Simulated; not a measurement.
# ZnSe: electron bands

Stilleite (ZnSe) (space group F4̄3m, No. 216); a = 5.668 Å. The plot shows bands calculated with the PBE functional (a plane-wave cutoff of 420 eV and 8 × 8 × 8 k-points). Dots are the computed points. Zero is the top of the valence band.

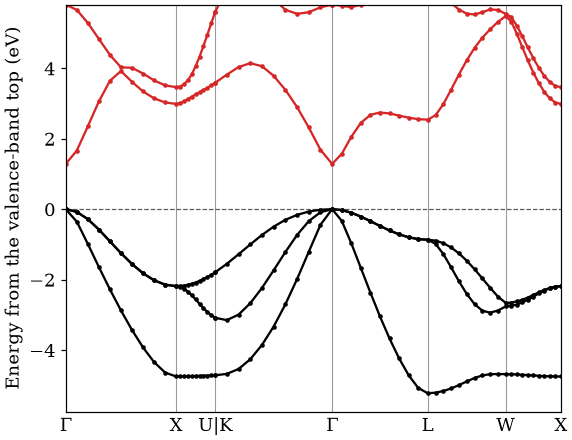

## Exercises

1. Where on the path is the highest filled state?
2. Where does the lowest empty state lie?
3. Is the gap on this path direct, and how large is it?

## Answers

1. At Γ.
2. At Γ.
3. Direct, 1.28 eV.

Gaps from PBE tend to fall short of measured ones, often by a third or more. Spin–orbit coupling isn't included.

Run time: 17 s on 1 × NVIDIA H100 80GB HBM3 (shared by up to 6 runs) with 3 threads of AMD EPYC 7R13 (Zen 3), shared host (SCF and bands, PBE, ZnSe, 2 atoms, k-mesh 8×8×8, cutoff 420 eV).
